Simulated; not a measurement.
# BH6InSi: single points with varied inputs, part 2 of 2

Gaussian basis; the settings change from run to run. The steps go on from the part before.

### 7 r2SCAN50/ANO-RCC-VTZP

This run has unrestricted orbitals, atoms shaken by 0.03 Å, D3(BJ) dispersion, high accuracy.

Contents of in.yaml:

```yaml
crystal:
  periodic: [false, false, false]
  atoms:
    - {symbol: B, position_ang: [-0.735555, 0.223649, -1.025057]}
    - {symbol: Si, position_ang: [0.848545, 1.105480, -0.428969]}
    - {symbol: In, position_ang: [-0.148482, -1.027017, 0.989645]}
    - {symbol: H, position_ang: [-0.593952, -0.675707, -1.846525]}
    - {symbol: H, position_ang: [-1.878441, 0.592830, -0.773898]}
    - {symbol: H, position_ang: [0.789748, 2.147413, 0.555741]}
    - {symbol: H, position_ang: [2.189250, 0.786708, -0.746002]}
    - {symbol: H, position_ang: [-1.415419, -2.160724, 0.824122]}
    - {symbol: H, position_ang: [0.944230, -1.168995, 2.336615]}
basis:
  gaussian: {orbitals: ANO-RCC-VTZP}
magnetization: {spin_polarized: true, initial_magnetization: 0}
hamiltonian: {xc: {name: r2SCAN50}, dispersion: d3bj}
accuracy: high
output: {forces: true}
```

On the command line:

```bash
dft run in.yaml --threads 2 --pin off --events-out ev --progress --plain --max-ram 4352MiB
```

Standard output, cut to the lines that bear on the results:

```text
Warning: the engine holds no damping parameters fitted to this dispersion correction and functional, so the run takes those fitted to r2scan50 beside the three-body term, which d3bj leaves out (hamiltonian.dispersion, under Limitations)
Functional definition: r2SCAN50
  name "r2SCAN50"
  cite "Bursch, Neugebauer, Ehlert & Grimme, J. Chem. Phys. 156, 134105 (2022) doi:10.1063/5.0086040"
  cite "Furness, Kaplan, Ning, Perdew & Sun, J. Phys. Chem. Lett. 11, 8208 (2020) doi:10.1021/acs.jpclett.0c02405"
  cite "Furness, Kaplan, Ning, Perdew & Sun, J. Phys. Chem. Lett. 11, 9248 (2020) doi:10.1021/acs.jpclett.0c03077"
  parent r2scan
[...]
4077 factors; integrals over basis functions are off by at most 4.9e-9 eV
[...]
mean field -168692.47776978 eV, -6199.3342141713 hartree, gradient 8.5e-8 eV, S^2 0.000000; 0 other end points of the search recorded, 0 dependent functions left out
[...]
reference -168692.47777558 eV, -6199.3342143843 hartree; 37, 37 occupied and 179, 179 virtual orbitals, 4077 factors
Total energy: -168692.54914483 eV, -6199.3368371559 hartree
Relativity: scalar
Atom 0 at    -0.735555     0.223649    -1.025057 Å, force    -0.038617     0.073515    -0.861675 eV/Å
Atom 1 at     0.848545     1.105480    -0.428969 Å, force    -2.025621    -0.285550    -0.329453 eV/Å
Atom 2 at    -0.148482    -1.027017     0.989645 Å, force     0.249117    -0.171839     0.349630 eV/Å
Atom 3 at    -0.593952    -0.675707    -1.846525 Å, force    -0.098487     0.459538     0.581388 eV/Å
Atom 4 at    -1.878441     0.592830    -0.773898 Å, force     0.883492    -0.247130     0.096867 eV/Å
Atom 5 at     0.789748     2.147413     0.555741 Å, force     0.075950     0.604912     0.595830 eV/Å
Atom 6 at     2.189250     0.786708    -0.746002 Å, force     1.161459    -0.454702    -0.274252 eV/Å
Atom 7 at    -1.415419    -2.160724     0.824122 Å, force     0.031601     0.020514     0.084308 eV/Å
Atom 8 at     0.944230    -1.168995     2.336615 Å, force    -0.238894     0.000742    -0.242642 eV/Å
Dipole moment:     0.231980     0.080770     0.127096 e Å
```

Wall time 7.3 min (2 threads of Arm Neoverse V2, shared host); peak memory 2.3 GiB.

Largest force 2.072 eV/Å, dipole 1.33 D, ⟨S²⟩ 0.000.

### 8 PBEsol/ANO-RCC-VTZP

Set apart from the defaults: D3(BJ) with three-body dispersion, high accuracy.

Contents of in.yaml:

```yaml
crystal:
  periodic: [false, false, false]
  atoms:
    - {symbol: B, position_ang: [-0.725264, 0.263658, -1.094316]}
    - {symbol: Si, position_ang: [0.800152, 1.137037, -0.411962]}
    - {symbol: In, position_ang: [-0.113216, -1.026526, 0.993985]}
    - {symbol: H, position_ang: [-0.603069, -0.636558, -1.876741]}
    - {symbol: H, position_ang: [-1.819645, 0.607017, -0.743752]}
    - {symbol: H, position_ang: [0.772562, 2.204605, 0.622200]}
    - {symbol: H, position_ang: [2.203559, 0.743645, -0.704947]}
    - {symbol: H, position_ang: [-1.384364, -2.176315, 0.854790]}
    - {symbol: H, position_ang: [0.957686, -1.162863, 2.343743]}
basis:
  gaussian: {orbitals: ANO-RCC-VTZP}
hamiltonian: {xc: {name: PBEsol}, dispersion: d3bjatm}
accuracy: high
output: {forces: true}
```

The command is unchanged.

Standard output, cut to the lines that bear on the results:

```text
Functional definition: PBEsol
  name "PBEsol"
  cite "Perdew et al., Phys. Rev. Lett. 100, 136406 (2008) doi:10.1103/PhysRevLett.100.136406"
  cite "Perdew, Burke & Ernzerhof, Phys. Rev. Lett. 77, 3865 (1996) doi:10.1103/PhysRevLett.77.3865"
  parent pbesol
[...]
4069 factors; integrals over basis functions are off by at most 4.9e-9 eV
[...]
mean field -168584.14229667 eV, -6195.3529589669 hartree, gradient 6.6e-8 eV, S^2 0.000000; 0 other end points of the search recorded, 0 dependent functions left out
[...]
reference -168584.14230694 eV, -6195.3529593442 hartree; 37, 37 occupied and 179, 179 virtual orbitals, 4069 factors
Total energy: -168584.22493568 eV, -6195.3559958944 hartree
Relativity: scalar
Atom 0 at    -0.725264     0.263658    -1.094316 Å, force     0.078655    -0.086453     0.178389 eV/Å
Atom 1 at     0.800152     1.137037    -0.411962 Å, force    -0.112205    -0.038042    -0.076123 eV/Å
Atom 2 at    -0.113216    -1.026526     0.993985 Å, force    -0.013804     0.152395    -0.181515 eV/Å
Atom 3 at    -0.603069    -0.636558    -1.876741 Å, force     0.021857    -0.154443    -0.141140 eV/Å
Atom 4 at    -1.819645     0.607017    -0.743752 Å, force    -0.190534     0.061833     0.059431 eV/Å
Atom 5 at     0.772562     2.204605     0.622200 Å, force     0.006969     0.149121     0.174080 eV/Å
Atom 6 at     2.203559     0.743645    -0.704947 Å, force     0.218127    -0.067705    -0.021297 eV/Å
Atom 7 at    -1.384364    -2.176315     0.854790 Å, force    -0.026069    -0.019915    -0.005394 eV/Å
Atom 8 at     0.957686    -1.162863     2.343743 Å, force     0.017004     0.003208     0.013570 eV/Å
Dipole moment:     0.164266     0.019352     0.155359 e Å
```

Run time: 4.8 min. Hardware: 2 threads of Arm Neoverse V2, shared host; peak memory 1.5 GiB.

Largest force 0.237 eV/Å, dipole 1.09 D.

### 9 B97/STO-3G

Options: atoms shaken by 0.03 Å, the search for lower states set to light.

Contents of in.yaml:

```yaml
crystal:
  periodic: [false, false, false]
  atoms:
    - {symbol: B, position_ang: [-0.748557, 0.298634, -1.049978]}
    - {symbol: Si, position_ang: [0.799957, 1.143880, -0.409268]}
    - {symbol: In, position_ang: [-0.094694, -1.060154, 0.938755]}
    - {symbol: H, position_ang: [-0.673262, -0.629832, -1.897963]}
    - {symbol: H, position_ang: [-1.874375, 0.659275, -0.716807]}
    - {symbol: H, position_ang: [0.762863, 2.246357, 0.590893]}
    - {symbol: H, position_ang: [2.230505, 0.752903, -0.723549]}
    - {symbol: H, position_ang: [-1.374018, -2.181934, 0.831800]}
    - {symbol: H, position_ang: [0.995705, -1.161597, 2.336004]}
basis:
  gaussian: {orbitals: STO-3G}
hamiltonian: {xc: {name: B97}}
scf: {lower_state_search: light}
```

Launched as before.

Standard output, cut to the lines that bear on the results:

```text
Functional definition: B97
  name "B97"
  cite "Becke, J. Chem. Phys. 107, 8554 (1997) doi:10.1063/1.475007"
[...]
      + integral(e_c_pw_opposite_spin*poly(b97_u_opposite, cos0, cos1, cos2))
609 factors; integrals over basis functions are off by at most 7.0e-5 eV
[...]
mean field -163238.93314966 eV, -5998.9201459270 hartree, gradient 5.7e-5 eV, S^2 0.000000; 0 other end points of the search recorded, 0 dependent functions left out
reference -163238.93316647 eV, -5998.9201465447 hartree; 37, 37 occupied and 10, 10 virtual orbitals, 609 factors
Total energy: -163238.93316647 eV, -5998.9201465447 hartree
```

It took 1.9 s on 2 threads of Arm Neoverse V2, shared host.

### 10 wB97X/def2-TZVPP

Set apart from the defaults: charge +1, multiplicity 2.

Contents of in.yaml:

```yaml
crystal:
  periodic: [false, false, false]
  atoms:
    - {symbol: B, position_ang: [-0.725264, 0.263658, -1.094316]}
    - {symbol: Si, position_ang: [0.800152, 1.137037, -0.411962]}
    - {symbol: In, position_ang: [-0.113216, -1.026526, 0.993985]}
    - {symbol: H, position_ang: [-0.603069, -0.636558, -1.876741]}
    - {symbol: H, position_ang: [-1.819645, 0.607017, -0.743752]}
    - {symbol: H, position_ang: [0.772562, 2.204605, 0.622200]}
    - {symbol: H, position_ang: [2.203559, 0.743645, -0.704947]}
    - {symbol: H, position_ang: [-1.384364, -2.176315, 0.854790]}
    - {symbol: H, position_ang: [0.957686, -1.162863, 2.343743]}
basis:
  gaussian: {orbitals: def2-TZVPP}
total_charge: 1
magnetization: {spin_polarized: true, initial_magnetization: 1}
hamiltonian: {xc: {name: wB97X}}
output: {forces: true}
```

Launched as before.

Standard output, cut to the lines that bear on the results:

```text
Functional definition: wB97X
  name "wB97X"
  cite "Chai & Head-Gordon, J. Chem. Phys. 128, 084106 (2008) doi:10.1063/1.2834918"
  cite "Becke, J. Chem. Phys. 107, 8554 (1997) doi:10.1063/1.475007"
[...]
  # The coefficients of nought are those of the uniform gas.
[...]
      + exact_x_lr(omega)
[...]
      + integral(e_c_pw_opposite_spin*poly(b97_u_opposite, 1, cos1, cos2, cos3, cos4))
1251 factors; their error is unknown
311 factors; integrals over basis functions are off by at most 9.7e-6 eV
[...]
mean field -13816.43936536 eV, -507.7447815580 hartree, gradient 5.5e-5 eV, S^2 0.759073; 0 other end points of the search recorded, 0 dependent functions left out
[...]
reference -13816.43932848 eV, -507.7447802027 hartree; 23, 22 occupied and 184, 185 virtual orbitals, 1251 factors
Total energy: -13816.43932848 eV, -507.7447802027 hartree
Atom 0 at    -0.725264     0.263658    -1.094316 Å, force    -1.525992    -0.822542    -0.737863 eV/Å
Atom 1 at     0.800152     1.137037    -0.411962 Å, force     1.945845     1.128065     0.854635 eV/Å
Atom 2 at    -0.113216    -1.026526     0.993985 Å, force    -0.380284    -1.461525     1.210840 eV/Å
Atom 3 at    -0.603069    -0.636558    -1.876741 Å, force     0.004429     0.220491     0.076314 eV/Å
Atom 4 at    -1.819645     0.607017    -0.743752 Å, force     0.206130     0.009017    -0.107045 eV/Å
Atom 5 at     0.772562     2.204605     0.622200 Å, force    -0.159498    -0.074973    -0.289006 eV/Å
Atom 6 at     2.203559     0.743645    -0.704947 Å, force    -0.287407     0.053211    -0.168161 eV/Å
Atom 7 at    -1.384364    -2.176315     0.854790 Å, force     0.021938     0.416863    -0.438901 eV/Å
Atom 8 at     0.957686    -1.162863     2.343743 Å, force     0.174839     0.531394    -0.400811 eV/Å
Dipole moment:     0.258618     0.573998    -0.355481 e Å
```

Run time: 23 s. Hardware: 2 threads of Arm Neoverse V2, shared host; peak memory 0.83 GiB.

Largest force 2.406 eV/Å, ⟨S²⟩ 0.759.

### 11 The runs in one table

| level | charge | multiplicity | geometry | functions | energy (eV) | time |
| --- | --- | --- | --- | --- | --- | --- |
| LC-wPBE/STO-3G | 0 | 1 | relaxed | 47 | -163223.064 | 0.65 s |
| LC-wPBE/ANO-RCC-VTZP | 0 | 1 | relaxed | 216 | -168680.548 | 5.5 min |
| r2SCAN/def2-TZVPD | 0 | 1 | relaxed | 190 | -13825.137 | 6 s |
| r2SCAN50/x2c-TZVPPall | 0 | 1 | relaxed | 217 | -168696.616 | 7.5 s |
| rPW86-PBE/def2-TZVPP | 0 | 1 | relaxed | 207 | -13840.844 | 6.5 s |
| r2SCAN50/ANO-RCC-VTZP | 0 | 1 | shaken | 216 | -168692.549 | 7.3 min |
| PBEsol/ANO-RCC-VTZP | 0 | 1 | relaxed | 216 | -168584.225 | 4.8 min |
| B97/STO-3G | 0 | 1 | shaken | 47 | -163238.933 | 1.9 s |
| wB97X/def2-TZVPP | 1 | 2 | relaxed | 207 | -13816.439 | 23 s |

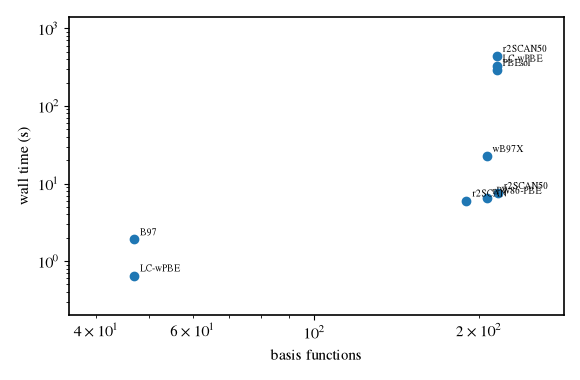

Wall time against the number of basis functions (shared host).

### 12 Results

This closing draws on all 2 parts.

| quantity | value |
| --- | --- |
| runs | 9 |
| quickest | LC-wPBE/STO-3G, 0.65 s |
| slowest | r2SCAN50/ANO-RCC-VTZP, 7.3 min |
| spread of total energies, same state and geometry | 154871.5 eV |
| dipole, same state and geometry | 1.04 to 1.17 D |

**Reading.** r2SCAN50/ANO-RCC-VTZP took 677 times as long as LC-wPBE/STO-3G. The jobs differ in tasks and options as well as level. The totals spread over 154871 eV; they can't be compared across methods or bases. Some of these runs are scalar-relativistic and others not, which shifts the totals of all-electron atoms past neon by eV; core potentials, where a basis has them, take the core out of the total altogether. At the PBE0-D4/def2-TZVP geometry and in the same state, runs without warnings or point charges leave forces up to 0.27 eV/Å (LC-wPBE/ANO-RCC-VTZP), against 2.1 eV/Å where the atoms were moved. At that geometry and state the dipole changes by 13 % between the lowest and highest value.
